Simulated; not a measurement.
# Relaxation around Sc on the Al site in AlAs

Sc on the Al site in AlAs, a crystal with space group F4̄3m: neutral, in a supercell of 54 atoms. The atoms were relaxed with r²SCAN.

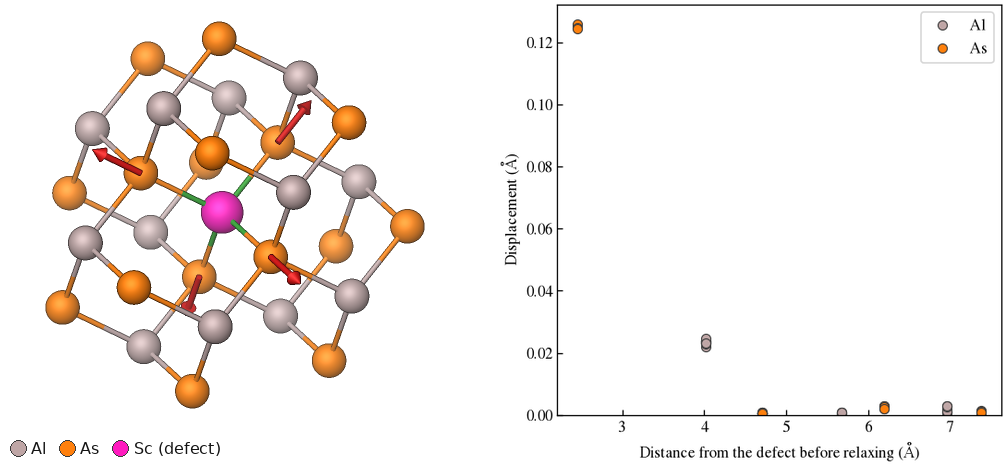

Left: the surroundings of the defect before relaxing, with arrows 12 times as long as the displacements. Right: how far each other atom moves.

The nearest neighbours of the Sc atom are four As. Their distance from it grows from 2.46 to 2.58 Å on average. The largest displacement of another atom is 0.13 Å; beyond 6.0 Å, half the shortest distance between a defect and its periodic image, no atom moves by more than 0.01 Å.

Cost of the run (relaxation of atoms, r2SCAN, ScAl26As27, 54 atoms, k-mesh 2×2×2, cutoff 500 eV): 8.9 min of wall time on 4 threads of Arm Neoverse V1, shared host.
